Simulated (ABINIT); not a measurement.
# Quasiparticle gap of H (Cmce) in ABINIT, part 2 of 3

How does a plane-wave GW calculation on H (Cmce) run from the first input to the gap?

ABINIT 10.8.3.22 (patched build); PBEsol and many-body steps on it, plane waves. Known limits of the many-body steps: not at the basis limit; coarse k mesh.

So far. Step 2 (Ground state): The gap is indirect, with the least direct gap 0.62 eV higher.

## Step 3: Bands along the symmetry lines

Level of this step: DFT, PBEsol, plane waves, norm-conserving pseudopotentials (ABINIT).

Levels along a band path, at the cheap level, show where the edges lie and whether the meshes to come will hold them.

run.abi reads:

```
acell 3*1.0 Angstrom
rprim 
  2.623481379900 -2.566904816800 0.000000000000
  2.623481379900 2.566904816800 0.000000000000
  0.000000000000 0.000000000000 4.141818000000
ntypat 1
znucl 1
natom 4
typat 1 1 1 1
xred 
  0.953295630000 0.046704370000 0.068508890000
  0.453295630000 0.546704370000 0.431491110000
  0.546704370000 0.453295630000 0.568508890000
  0.046704370000 0.953295630000 0.931491110000
pp_dirpath "pseudos"
pseudos "H.upf"
ecut 32
iscf -2
irdden 1
kptopt 0
nkpt 92
kpt 
  0.00000000 0.00000000 0.00000000
  0.06250000 0.06250000 0.00000000
  0.12500000 0.12500000 0.00000000
  0.18750000 0.18750000 0.00000000
  0.25000000 0.25000000 0.00000000
  0.31250000 0.31250000 0.00000000
  0.37500000 0.37500000 0.00000000
  0.43750000 0.43750000 0.00000000
  0.50000000 0.50000000 0.00000000
  0.49866669 0.50133331 0.00000000
  0.49733339 0.50266661 0.00000000
  0.49600008 0.50399992 0.00000000
  0.49466677 0.50533323 0.00000000
  0.49333346 0.50666654 0.00000000
  0.49200015 0.50799985 0.00000000
  0.49066685 0.50933315 0.00000000
  0.48933354 0.51066646 0.00000000
  -0.48933354 0.48933354 0.00000000
  -0.42816685 0.42816685 0.00000000
  -0.36700015 0.36700015 0.00000000
  -0.30583346 0.30583346 0.00000000
  -0.24466677 0.24466677 0.00000000
  -0.18350008 0.18350008 0.00000000
  -0.12233339 0.12233339 0.00000000
  -0.06116669 0.06116669 0.00000000
  0.00000000 0.00000000 0.00000000
  0.00000000 0.00000000 0.06250000
  0.00000000 0.00000000 0.12500000
  0.00000000 0.00000000 0.18750000
  0.00000000 0.00000000 0.25000000
  0.00000000 0.00000000 0.31250000
  0.00000000 0.00000000 0.37500000
  0.00000000 0.00000000 0.43750000
  0.00000000 0.00000000 0.50000000
  -0.06116669 0.06116669 0.50000000
  -0.12233339 0.12233339 0.50000000
  -0.18350008 0.18350008 0.50000000
  -0.24466677 0.24466677 0.50000000
  -0.30583346 0.30583346 0.50000000
  -0.36700015 0.36700015 0.50000000
  -0.42816685 0.42816685 0.50000000
  -0.48933354 0.48933354 0.50000000
  0.48933354 0.51066646 0.50000000
  0.49066685 0.50933315 0.50000000
  0.49200015 0.50799985 0.50000000
  0.49333346 0.50666654 0.50000000
  0.49466677 0.50533323 0.50000000
  0.49600008 0.50399992 0.50000000
  0.49733339 0.50266661 0.50000000
  0.49866669 0.50133331 0.50000000
  0.50000000 0.50000000 0.50000000
  0.50000000 0.50000000 0.43750000
  0.50000000 0.50000000 0.37500000
  0.50000000 0.50000000 0.31250000
  0.50000000 0.50000000 0.25000000
  0.50000000 0.50000000 0.18750000
  0.50000000 0.50000000 0.12500000
  0.50000000 0.50000000 0.06250000
  0.50000000 0.50000000 0.00000000
  0.00000000 0.00000000 0.00000000
  0.00000000 0.06250000 0.00000000
  0.00000000 0.12500000 0.00000000
  0.00000000 0.18750000 0.00000000
  0.00000000 0.25000000 0.00000000
  0.00000000 0.31250000 0.00000000
  0.00000000 0.37500000 0.00000000
  0.00000000 0.43750000 0.00000000
  0.00000000 0.50000000 0.00000000
  0.00000000 0.50000000 0.06250000
  0.00000000 0.50000000 0.12500000
  0.00000000 0.50000000 0.18750000
  0.00000000 0.50000000 0.25000000
  0.00000000 0.50000000 0.31250000
  0.00000000 0.50000000 0.37500000
  0.00000000 0.50000000 0.43750000
  0.00000000 0.50000000 0.50000000
  0.00000000 0.43750000 0.50000000
  0.00000000 0.37500000 0.50000000
  0.00000000 0.31250000 0.50000000
  0.00000000 0.25000000 0.50000000
  0.00000000 0.18750000 0.50000000
  0.00000000 0.12500000 0.50000000
  0.00000000 0.06250000 0.50000000
  0.00000000 0.00000000 0.50000000
  0.06250000 0.06250000 0.50000000
  0.12500000 0.12500000 0.50000000
  0.18750000 0.18750000 0.50000000
  0.25000000 0.25000000 0.50000000
  0.31250000 0.31250000 0.50000000
  0.37500000 0.37500000 0.50000000
  0.43750000 0.43750000 0.50000000
  0.50000000 0.50000000 0.50000000
istwfk *1
nband 9
nbdbuf 2
tolwfr 1e-08
nstep 40
prtwf 0
prtvol 0
indata_prefix "in"
outdata_prefix "out"
tmpdata_prefix "tmp"
```

Launch:

```console
$ abinit run.abi > log
```

Numbers of over 12 decimals in the logs are rounded to 6 here.

Output:

```text
.Version 10.8.3.22 of ABINIT. v10.8.2 released Aug 2026.

 Symmetries : space group Cm c a (# 64); Bravais oC (1-face-center ortho.)
[... echo of the input left out ...]
== DATASET  1 ==================================================================
-   mpi_nproc: 1, omp_nthreads: -1 (-1 if OMP is not activated)

--- !DatasetInfo
iteration_state: {dtset: 1, }
dimensions: {natom: 4, nkpt: 92, mband: 9, nsppol: 1, nspinor: 1, nspden: 1, mpw: 3304, }
cutoff_energies: {ecut:  32.0, pawecutdg:  -1.0, }
electrons: {nelect:   4.00000000E+00, charge:   0.00000000E+00, occopt:   1.00000000E+00, tsmear:   1.00000000E-02, }

 Real(R)+Recip(G) space primitive vectors, cartesian coordinates (Bohr,Bohr^-1):
 R(1)=  4.9576613 -4.8507471  0.0000000  G(1)=  0.1008540 -0.1030769  0.0000000
 R(2)=  4.9576613  4.8507471  0.0000000  G(2)=  0.1008540  0.1030769  0.0000000
 R(3)=  0.0000000  0.0000000  7.8269017  G(3)=  0.0000000  0.0000000  0.1277645
 Unit cell volume ucvol=  3.7644832E+02 bohr^3
 Angles (23,13,12)=  9.00000000E+01  9.00000000E+01  8.87509716E+01 degrees

 getcut: wavevector=  0.0000  0.0000  0.0000  ngfft=  36  36  40
         ecut(hartree)=     32.000   => boxcut(ratio)=   2.00692

--- Pseudopotential description ------------------------------------------------
- H Generated using ONCVPSP code by D. R. Hamann
-  1.00000   1.00000  180301                  znucl, zion, pspdat
12 -116133 1 -1 1180                          pspcod,pspxc,lmax,lloc,mmax
     nproj     2     1
  pspatm : epsatm=    0.35585368
         --- l  ekb(1:nproj) -->
             0   -1.674911   -0.523609
             1   -0.494138
 pspatm: atomic psp has been read  and splines computed

--------------------------------------------------------------------------------

================================================================================
 prteigrs : about to open file out_EIG
 Non-SCF case, kpt    1 (  0.00000  0.00000  0.00000), residuals and eigenvalues=
  9.50E-09  2.22E-09  1.65E-09  8.87E-09  2.98E-09  3.28E-09  3.64E-09  2.86E-09
  1.72E-05
 -3.7352E-01 -3.0669E-01  1.0854E-01  1.5654E-01  1.7345E-01  2.5001E-01
  2.6008E-01  3.1380E-01  3.8995E-01
 Non-SCF case, kpt    2 (  0.06250  0.06250  0.00000), residuals and eigenvalues=
  3.17E-09  2.11E-09  3.01E-09  6.22E-09  2.34E-09  3.07E-09  5.92E-09  3.78E-09
  3.41E-06
 -3.7206E-01 -3.0727E-01  1.1116E-01  1.5279E-01  1.6182E-01  2.2849E-01
  2.9054E-01  3.2629E-01  3.8776E-01
 Non-SCF case, kpt    3 (  0.12500  0.12500  0.00000), residuals and eigenvalues=
  2.75E-09  1.74E-09  4.58E-10  8.04E-10  2.38E-09  5.74E-09  8.62E-09  5.78E-09
  3.19E-05
 -3.6782E-01 -3.0893E-01  1.1895E-01  1.3695E-01  1.4255E-01  2.1173E-01
[...]
Non-SCF case, kpt   91 (  0.43750  0.43750  0.50000), residuals and eigenvalues=
[...]
-3.2228E-01 -3.2228E-01  8.8120E-02  8.8120E-02  1.4135E-01  1.4135E-01
[...]
Non-SCF case, kpt   92 (  0.50000  0.50000  0.50000), residuals and eigenvalues=
[...]
-3.2162E-01 -3.2162E-01  9.4509E-02  9.4509E-02  1.5145E-01  1.5145E-01
[...]
--- !ResultsGS
iteration_state: {dtset: 1, }
comment   : Summary of ground state results
lattice_vectors:
- [  4.9576613,  -4.8507471,   0.0000000, ]
- [  4.9576613,   4.8507471,   0.0000000, ]
- [  0.0000000,   0.0000000,   7.8269017, ]
lattice_lengths: [   6.93600,    6.93600,    7.82690, ]
lattice_angles: [ 90.000,  90.000,  88.751, ] # degrees, (23, 13, 12)
lattice_volume:   3.7644832E+02
convergence: {deltae:  0.000E+00, res2:  0.000E+00, residm:  9.987E-09, diffor:  0.000E+00, }
etotal    :  -2.29519204E+00
entropy   :   0.00000000E+00
fermie    :  -3.06689192E-01
cartesian_stress_tensor: null
pressure_GPa: null
xred      :
- [  9.5330E-01,   4.6704E-02,   6.8509E-02,  H]
- [  4.5330E-01,   5.4670E-01,   4.3149E-01,  H]
- [  5.4670E-01,   4.5330E-01,   5.6851E-01,  H]
- [  4.6704E-02,   9.5330E-01,   9.3149E-01,  H]
cartesian_forces: null
force_length_stats: {min: null, max: null, mean: null, }

 Integrated electronic density in atomic spheres:
 ------------------------------------------------
 Atom  Sphere_radius  Integrated_density
[...]
================================================================================

 ----iterations are completed or convergence reached----

 Mean square residual over all n,k,spin=   33.452E-10; max=  99.872E-10
 reduced coordinates (array xred) for    4 atoms
[...]
0.546704370000      0.453295630000      0.568508890000
       0.046704370000      0.953295630000      0.931491110000

 cartesian coordinates (angstrom) at end:
    1      2.623481    -2.327133     0.283751
    2      2.623481     0.239771     1.787158
    3      2.623481    -0.239771     2.354660
    4      2.623481     2.327133     3.858067
 length scales=  1.889726125908  1.889726125908  1.889726125908 bohr
              =  1.000000000000  1.000000000000  1.000000000000 angstroms
 prteigrs : about to open file out_EIG
 Eigenvalues (hartree) for nkpt=  92  k points:
 kpt#   1, nband=  9, wtk=  1.00000, kpt=  0.0000  0.0000  0.0000 (reduced coord)
[...]
kpt#   2, nband=  9, wtk=  1.00000, kpt=  0.0625  0.0625  0.0000 (reduced coord)
[...]
kpt#   3, nband=  9, wtk=  1.00000, kpt=  0.1250  0.1250  0.0000 (reduced coord)
[...]
kpt#  91, nband=  9, wtk=  1.00000, kpt=  0.4375  0.4375  0.5000 (reduced coord)
  -0.32228   -0.32228    0.08812    0.08812    0.14135    0.14135    0.18516    0.18516
   0.54036
 kpt#  92, nband=  9, wtk=  1.00000, kpt=  0.5000  0.5000  0.5000 (reduced coord)
  -0.32162   -0.32162    0.09451    0.09451    0.15145    0.15145    0.15764    0.15764
   0.55289

== END DATASET(S) ==============================================================
================================================================================

 -outvars: echo values of variables after computation  --------
            nband           9
             nkpt          92
          spgroup          64
 [... the other variables as echoed above ...]

 Calculation completed.
```

The job ended after 25 s (1 MPI rank of Intel Xeon Platinum 8259CL at 2.50GHz (Skylake/Cascade Lake), shared host; peak memory 0.1 GiB).

Numbers from this step:

```
gap                        : 9.148 eV
k of the valence top       : 0, 0, 0
k of the conduction bottom : 0, 0.5, 0.5
least direct gap           : 9.771 eV
```

The gap is 9.148 eV, as in the run before at this level.

The electronic bands at the labelled points (eV, zero at the top of the highest filled band; v1 is the highest filled band, c1 the lowest empty one):

```
     point     v2     v1     c1     c2     c3     c4
         Γ  -1.82   0.00  11.30  12.61  13.07  15.15
         Y  -0.59  -0.42   9.48  10.30  14.10  15.38
        F0  -0.59  -0.42   9.48  10.31  14.09  15.38
jump to Δ0  -0.59  -0.42   9.48  10.31  14.09  15.38
         Γ  -1.82   0.00  11.30  12.61  13.07  15.15
         Z  -0.91  -0.91  10.42  10.42  15.55  15.55
        B0  -0.41  -0.41  10.90  10.90  12.47  12.47
jump to G0  -0.41  -0.41  10.90  10.90  12.47  12.47
         T  -0.41  -0.41  10.92  10.92  12.47  12.47
         Y  -0.59  -0.42   9.48  10.30  14.10  15.38
 jump to Γ  -1.82   0.00  11.30  12.61  13.07  15.15
         S  -0.76  -0.76  10.73  10.73  13.82  13.82
         R  -0.62  -0.62   9.15   9.15  15.85  15.85
         Z  -0.91  -0.91  10.42  10.42  15.55  15.55
         T  -0.41  -0.41  10.92  10.92  12.47  12.47
```

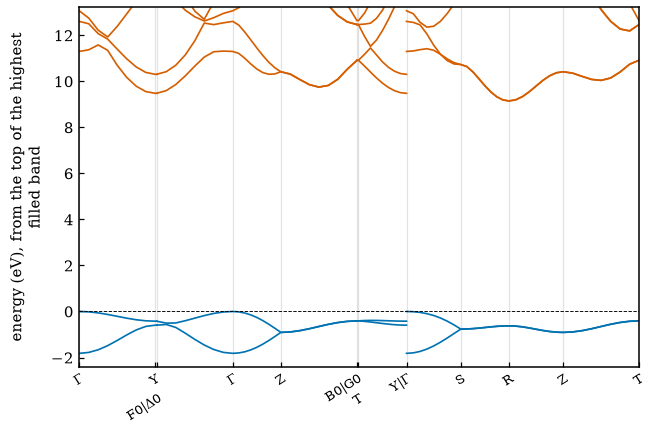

Electronic bands along the path; lines of filled and empty bands in two colours.

## Step 4: Empty states on the mesh, 4×4×2 mesh, 33 bands

The sums over transitions need many empty states on a uniform mesh; this step solves for them.

run.abi reads:

```
acell 3*1.0 Angstrom
rprim 
  2.623481379900 -2.566904816800 0.000000000000
  2.623481379900 2.566904816800 0.000000000000
  0.000000000000 0.000000000000 4.141818000000
ntypat 1
znucl 1
natom 4
typat 1 1 1 1
xred 
  0.953295630000 0.046704370000 0.068508890000
  0.453295630000 0.546704370000 0.431491110000
  0.546704370000 0.453295630000 0.568508890000
  0.046704370000 0.953295630000 0.931491110000
pp_dirpath "pseudos"
pseudos "H.upf"
ecut 32
ngkpt 4 4 2
nshiftk 1
shiftk 0 0 0
kptopt 1
chksymbreak 0
iscf -2
irdden 1
istwfk *1
nband 33
nbdbuf 4
tolwfr 1e-09
nstep 60
prtvol 0
indata_prefix "in"
outdata_prefix "out"
tmpdata_prefix "tmp"
```

Launch:

```console
$ abinit run.abi > log
```

Output:

```text
.Version 10.8.3.22 of ABINIT. v10.8.2 released Aug 2026.

 Symmetries : space group Cm c a (# 64); Bravais oC (1-face-center ortho.)
[... echo of the input left out ...]
== DATASET  1 ==================================================================
-   mpi_nproc: 1, omp_nthreads: -1 (-1 if OMP is not activated)

--- !DatasetInfo
iteration_state: {dtset: 1, }
dimensions: {natom: 4, nkpt: 14, mband: 33, nsppol: 1, nspinor: 1, nspden: 1, mpw: 3296, }
cutoff_energies: {ecut:  32.0, pawecutdg:  -1.0, }
electrons: {nelect:   4.00000000E+00, charge:   0.00000000E+00, occopt:   1.00000000E+00, tsmear:   1.00000000E-02, }

 Real(R)+Recip(G) space primitive vectors, cartesian coordinates (Bohr,Bohr^-1):
 R(1)=  4.9576613 -4.8507471  0.0000000  G(1)=  0.1008540 -0.1030769  0.0000000
 R(2)=  4.9576613  4.8507471  0.0000000  G(2)=  0.1008540  0.1030769  0.0000000
 R(3)=  0.0000000  0.0000000  7.8269017  G(3)=  0.0000000  0.0000000  0.1277645
 Unit cell volume ucvol=  3.7644832E+02 bohr^3
 Angles (23,13,12)=  9.00000000E+01  9.00000000E+01  8.87509716E+01 degrees

 getcut: wavevector=  0.0000  0.0000  0.0000  ngfft=  36  36  40
         ecut(hartree)=     32.000   => boxcut(ratio)=   2.00692

--- Pseudopotential description ------------------------------------------------
- H Generated using ONCVPSP code by D. R. Hamann
-  1.00000   1.00000  180301                  znucl, zion, pspdat
12 -116133 1 -1 1180                          pspcod,pspxc,lmax,lloc,mmax
     nproj     2     1
  pspatm : epsatm=    0.35585368
         --- l  ekb(1:nproj) -->
             0   -1.674911   -0.523609
             1   -0.494138
 pspatm: atomic psp has been read  and splines computed

--------------------------------------------------------------------------------

================================================================================
 prteigrs : about to open file out_EIG
 Non-SCF case, kpt    1 (  0.00000  0.00000  0.00000), residuals and eigenvalues=
  4.20E-11  2.04E-10  3.79E-11  2.32E-11  5.41E-10  6.60E-11  1.58E-10  6.98E-11
  8.48E-10  5.86E-10  5.00E-10  4.03E-10  8.41E-10  5.12E-10  4.53E-10  7.04E-10
  3.12E-11  2.55E-11  3.54E-11  4.54E-10  4.18E-11  7.31E-11  4.51E-10  2.29E-10
[...]
3.40E-04
 -3.7352E-01 -3.0669E-01  1.0854E-01  1.5654E-01  1.7345E-01  2.5001E-01
  2.6008E-01  3.1380E-01  3.8994E-01  4.1895E-01  4.9576E-01  5.7412E-01
  5.9870E-01  6.2612E-01  6.4556E-01  6.6672E-01  6.9137E-01  6.9700E-01
  7.0519E-01  7.7101E-01  8.5283E-01  8.8937E-01  9.2246E-01  9.6137E-01
  9.7996E-01  9.8330E-01  1.0171E+00  1.0944E+00  1.1040E+00  1.2989E+00
  1.3756E+00  1.3975E+00  1.4586E+00
 prteigrs : prtvol=0 or 1, do not print more k-points.

--- !ResultsGS
iteration_state: {dtset: 1, }
comment   : Summary of ground state results
lattice_vectors:
- [  4.9576613,  -4.8507471,   0.0000000, ]
- [  4.9576613,   4.8507471,   0.0000000, ]
- [  0.0000000,   0.0000000,   7.8269017, ]
lattice_lengths: [   6.93600,    6.93600,    7.82690, ]
lattice_angles: [ 90.000,  90.000,  88.751, ] # degrees, (23, 13, 12)
lattice_volume:   3.7644832E+02
convergence: {deltae:  0.000E+00, res2:  0.000E+00, residm:  9.782E-10, diffor:  0.000E+00, }
etotal    :  -2.29519204E+00
entropy   :   0.00000000E+00
fermie    :  -3.06689192E-01
cartesian_stress_tensor: null
pressure_GPa: null
xred      :
- [  9.5330E-01,   4.6704E-02,   6.8509E-02,  H]
- [  4.5330E-01,   5.4670E-01,   4.3149E-01,  H]
- [  5.4670E-01,   4.5330E-01,   5.6851E-01,  H]
- [  4.6704E-02,   9.5330E-01,   9.3149E-01,  H]
cartesian_forces: null
force_length_stats: {min: null, max: null, mean: null, }

 Integrated electronic density in atomic spheres:
 ------------------------------------------------
 Atom  Sphere_radius  Integrated_density
    1        2.00000          1.49183543
[...]
================================================================================

 ----iterations are completed or convergence reached----

 Mean square residual over all n,k,spin=   30.128E-11; max=  97.823E-11
 reduced coordinates (array xred) for    4 atoms
[...]
0.546704370000      0.453295630000      0.568508890000
       0.046704370000      0.953295630000      0.931491110000

 cartesian coordinates (angstrom) at end:
    1      2.623481    -2.327133     0.283751
    2      2.623481     0.239771     1.787158
    3      2.623481    -0.239771     2.354660
    4      2.623481     2.327133     3.858067
 length scales=  1.889726125908  1.889726125908  1.889726125908 bohr
              =  1.000000000000  1.000000000000  1.000000000000 angstroms
 prteigrs : about to open file out_EIG
 Eigenvalues (hartree) for nkpt=  14  k points:
 kpt#   1, nband= 33, wtk=  0.03125, kpt=  0.0000  0.0000  0.0000 (reduced coord)
[...]
0.69137    0.69700    0.70519    0.77101    0.85283    0.88937    0.92246    0.96137
   0.97996    0.98330    1.01710    1.09444    1.10404    1.29888    1.37561    1.39753
   1.45865
 prteigrs : prtvol=0 or 1, do not print more k-points.

== END DATASET(S) ==============================================================
================================================================================

 -outvars: echo values of variables after computation  --------
            nband          33
             nkpt          14
          spgroup          64
 [... the other variables as echoed above ...]

 Calculation completed.
```

The job ended after 20 s (1 MPI rank; peak memory 0.08 GiB).

Numbers from this step:

```yaml
gap: 9.148 eV
k_of_the_valence_top: 0, 0, 0
k_of_the_conduction_bottom: 0.5, 0, 0.5
least_direct_gap: 9.771 eV
k_points_computed: 14
lowest_point_of_the_top_converged_band_above_the_valence_top: 35.95 eV
```

On this mesh the gap is 9.148 eV.

(Part 2 of 3 ends here.)

[Paths, hosts, dates, memory and timing lines, banners, echoed tables and standing remarks are left out of the program output.]

[Logs are printed without paths, hosts, clocks, repeated set-up lines and the standing remarks that a program may print on its own settings, such as how far it seeks lower states.]

[Runs of the session that timed out or met a known fault of the program may be left out.]

[Hosts, paths, dates, database ids (printed as entryN), source tags and the programs' standing remarks are cut or masked in the printed files.]

[G0W0 gaps are taken among the corrected bands and points alone; a level outside them can change the order at an edge.]

[Where the unnamed code stands beside ABINIT at settings called matched, ABINIT's density can come from a denser mesh and the files from another edition; pairs whose starting gaps differed by over 0.03 eV were left out, so agreement reads better than it is.]
